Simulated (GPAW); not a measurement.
# BeTe: electron bands

BeTe, cubic, space group F4̄3m (No. 216), with a = 5.540 Å. The bands below were taken from a PBE calculation by GPAW (a plane-wave cutoff of 600 eV). Dots are the computed points. Zero is the top of the valence band.

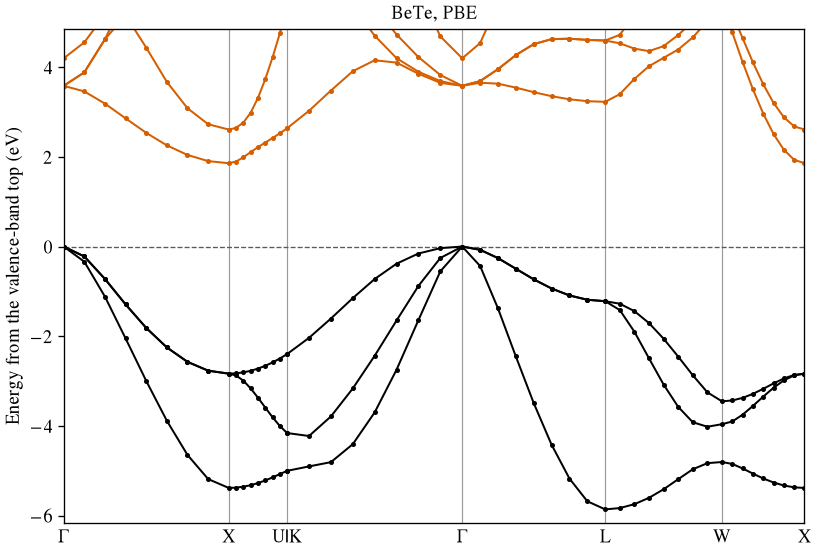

On the lines shown, the highest filled state is at Γ, the lowest empty one at X. The gap between them is 1.86 eV and indirect; the smallest vertical gap is 3.59 eV, at Γ. The top valence bands (3 of them) reach down to −5.9 eV. Gaps from PBE tend to fall short of measured ones, often by a third or more. No spin–orbit coupling is included, which for Te changes the bands noticeably.

Wall times in the study that this comes from, which may hold more runs than are used here (GPAW, PBE, BeTe, 2 atoms, cutoff 600 eV), all on 8 MPI ranks of Arm Neoverse V1, shared host:

| run | k-mesh | wall time |
| --- | --- | --- |
| SCF | 8×8×8 | 4.7 s |
| bands | – | 4.9 s |

Each time is that of one step. Some steps read the files of earlier runs, which need not all be listed here.
